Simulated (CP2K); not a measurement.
**BrCl (bromine chloride) at PM6**

Aim: the vertical singlet–triplet gap of BrCl (bromine chloride) at PM6, from 2 runs. 

Program for the calculation: CP2K 2026.2.

12 further runs of the same task are left out: 6 that didn't finish, 6 set aside as unsound or not needed.

**The experiment to reproduce.**

NIST CCCBDB quotes, for the gas: dipole moment 0.52 D.

The runs below are set against these values where they give the same quantity.

## Step 1: The system as given

BrCl: 2 atoms, total charge 0, spin state singlet. As SMILES, `ClBr`. The bond length is the measured one.

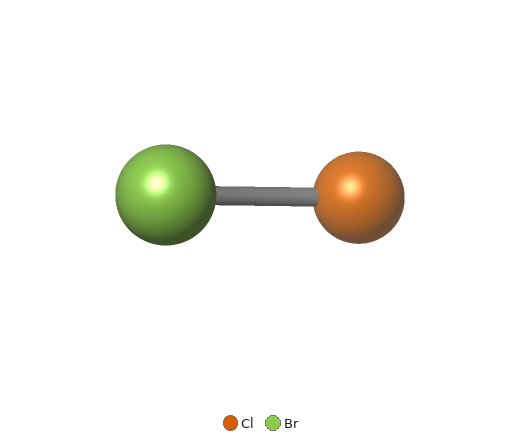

Viewed from a chosen angle; chlorine orange, bromine green.

## Step 2: A single-point energy at PM6

qs.inp

```
&GLOBAL
  PROJECT qs
  RUN_TYPE ENERGY
  PRINT_LEVEL MEDIUM
&END GLOBAL

&FORCE_EVAL
  METHOD QS
  &DFT
    &QS
      METHOD PM6
      EPS_DEFAULT 1.0E-10
      &SE
        &COULOMB
          CUTOFF [angstrom] 50
          RC_RANGE [angstrom] 0
        &END COULOMB
        &EXCHANGE
          CUTOFF [angstrom] 50
          RC_RANGE [angstrom] 0
        &END EXCHANGE
      &END SE
    &END QS
    &POISSON
      PERIODIC NONE
      POISSON_SOLVER ANALYTIC
    &END POISSON
    &SCF
      SCF_GUESS ATOMIC
      EPS_SCF 1.0E-07
      MAX_SCF 30
      &OT
        MINIMIZER CG
        PRECONDITIONER FULL_ALL
      &END OT
      &OUTER_SCF
        EPS_SCF 1.0E-07
        MAX_SCF 5
      &END OUTER_SCF
    &END SCF
    &PRINT
      &MOMENTS
        PERIODIC F
        REFERENCE COM
        MAX_MOMENT 1
      &END MOMENTS
      &MO_CUBES
        NLUMO 5
        NHOMO -1
        WRITE_CUBE F
      &END MO_CUBES
      &HIRSHFELD OFF
      &END HIRSHFELD
    &END PRINT
  &END DFT
  &SUBSYS
    &CELL
      ABC 8 8 10.1
      PERIODIC NONE
    &END CELL
    &COORD
      Cl     0.000000     0.000000     0.000000
      Br     0.000000     0.000000     2.136065
    &END COORD
    &TOPOLOGY
      &CENTER_COORDINATES
      &END CENTER_COORDINATES
    &END TOPOLOGY
  &END SUBSYS
&END FORCE_EVAL
```

Launch:

```
$ OMP_NUM_THREADS=1 cp2k.psmp -i qs.inp -o qs.out
```

What it wrote (excerpt; [...] marks lines left out):

```text
CP2K| version string:                                       CP2K version 2026.2
[...]
 GLOBAL| Method name                                                        CP2K
[...]
 GLOBAL| Run type                                                         ENERGY
[...]
                             - Atoms:                                          2
[...]
                             - Spherical basis functions:                     18
[...]
 Number of electrons:                                                         14
[...]
     1 OT CG       0.15E+00    0.0     0.12776233       -17.3362452652 -1.73E+01
[...]
    17 OT CG       0.14E+00    0.0     0.00000009       -17.7155233739 -6.57E-13
  *** SCF run converged in    17 steps ***
  Core-core repulsion energy [eV]:                            269.80897997967270
  Core Hamiltonian energy [eV]:                              -747.97358340944686
  Two-electron integral energy [eV]:                           -7.79860663478210
  Electronic energy [eV]:                                    -751.87288672683792
  Total energy [eV]:                                         -482.06390674716522
  Atomic reference energy [eV]:                               482.28696433778822
  Heat of formation [kcal/mol]:                                 5.14383064537375
[...]
 SE_DIPOLE| Moment [Debye]          0.00000015       0.00000032      -0.59097581
 SE_DIPOLE| Derivative [a.u.]       0.00000000       0.00000000       0.00000000
 *** WARNING in qs_scf_post_se.F:140 :: Printing of MO cube files not ***
 *** implemented for Semi-Empirical method.                           ***
 ENERGY| Total FORCE_EVAL ( QS ) energy [hartree]            -17.715523373906507
[...]
```

Run time: 0.3 s. Hardware: 1 thread of Arm Neoverse V2, shared host.

## Step 3: The triplet

molecule.inp

```
&GLOBAL
 PROJECT molecule
 RUN_TYPE ENERGY
 PRINT_LEVEL MEDIUM
&END GLOBAL

&FORCE_EVAL
 METHOD QS
 &DFT
  CHARGE 0
  MULTIPLICITY 3
  SPIN_POLARIZED T
  ! Quickstep
  &QS
   METHOD PM6
   EPS_DEFAULT 1.0E-10
   &SE
    &COULOMB
     CUTOFF [angstrom] 50
     RC_RANGE [angstrom] 0
    &END COULOMB
    &EXCHANGE
     CUTOFF [angstrom] 50
     RC_RANGE [angstrom] 0
    &END EXCHANGE
   &END SE
  &END QS
  &POISSON
   PERIODIC NONE
   POISSON_SOLVER ANALYTIC
  &END POISSON
  ! self-consistent field
  &SCF
   SCF_GUESS ATOMIC
   EPS_SCF 1.0E-07
   MAX_SCF 30
   &OT ON
    MINIMIZER CG
    PRECONDITIONER FULL_ALL
   &END OT
   &OUTER_SCF
    EPS_SCF 1.0E-07
    MAX_SCF 5
   &END OUTER_SCF
  &END SCF
  &PRINT
   &MOMENTS
    PERIODIC F
    REFERENCE COM
    MAX_MOMENT 1
   &END MOMENTS
   &MO_CUBES
    NLUMO 5
    NHOMO -1
    WRITE_CUBE F
   &END MO_CUBES
   &HIRSHFELD OFF
   &END HIRSHFELD
  &END PRINT
 &END DFT
 ! structure
 &SUBSYS
  &CELL
   ABC [angstrom] 8 8 10.1
   PERIODIC NONE
  &END CELL
  &COORD
   Cl     0.000000     0.000000     0.000000
   Br     0.000000     0.000000     2.136065
  &END COORD
  &TOPOLOGY
   &CENTER_COORDINATES
   &END CENTER_COORDINATES
  &END TOPOLOGY
 &END SUBSYS
&END FORCE_EVAL
```

Launch:

```
$ OMP_NUM_THREADS=1 cp2k.psmp -i molecule.inp > molecule.out 2>&1
```

What it wrote (excerpt; [...] marks lines left out):

```text
CP2K| version string:                                       CP2K version 2026.2
[...]
 GLOBAL| Method name                                                        CP2K
[...]
 GLOBAL| Run type                                                         ENERGY
[...]
                             - Atoms:                                          2
[...]
                             - Spherical basis functions:                     18
[...]
 Number of electrons:                                                          8
[...]
     1 OT CG       0.15E+00    0.0     0.08598395       -17.2673746187 -1.73E+01
[...]
    24 OT CG       0.66E+00    0.0     0.00000009       -17.6689028796 -2.23E-12
  *** SCF run converged in    24 steps ***
  Core-core repulsion energy [eV]:                            269.80897997967270
  Core Hamiltonian energy [eV]:                              -745.43425586687022
  Two-electron integral energy [eV]:                          -10.34004538937699
  Electronic energy [eV]:                                    -750.60427856155877
  Total energy [eV]:                                         -480.79529858188602
  Atomic reference energy [eV]:                               482.28696433778822
  Heat of formation [kcal/mol]:                                34.39863223858521
[...]
 SE_DIPOLE| Moment [Debye]         -0.00000014      -0.00000021      -0.75756536
 SE_DIPOLE| Derivative [a.u.]       0.00000000       0.00000000       0.00000000
 *** WARNING in qs_scf_post_se.F:140 :: Printing of MO cube files not ***
 *** implemented for Semi-Empirical method.                           ***
 ENERGY| Total FORCE_EVAL ( QS ) energy [hartree]            -17.668902879632249
[...]
```

Wall time 0.52 s (1 thread of Arm Neoverse V2, shared host).

## Step 4: Outcome

At PM6:

| quantity | value |
| --- | --- |
| singlet: total energy | -17.71552 Eh |
| singlet: dipole moment | 0.59 D |
| singlet: heat of formation | 5.1 kcal/mol |
| triplet: total energy | -17.66890 Eh |
| triplet: dipole moment | 0.76 D |
| triplet: heat of formation | 34.4 kcal/mol |
| vertical energy of the triplet above the singlet | 1.269 eV |

What this shows: At this shape the triplet lies 1.27 eV (122 kJ/mol) above the singlet. Experiment gives 0.52 D for the dipole moment (NIST CCCBDB), so the computed value is 0.07 D (14 %) too high.
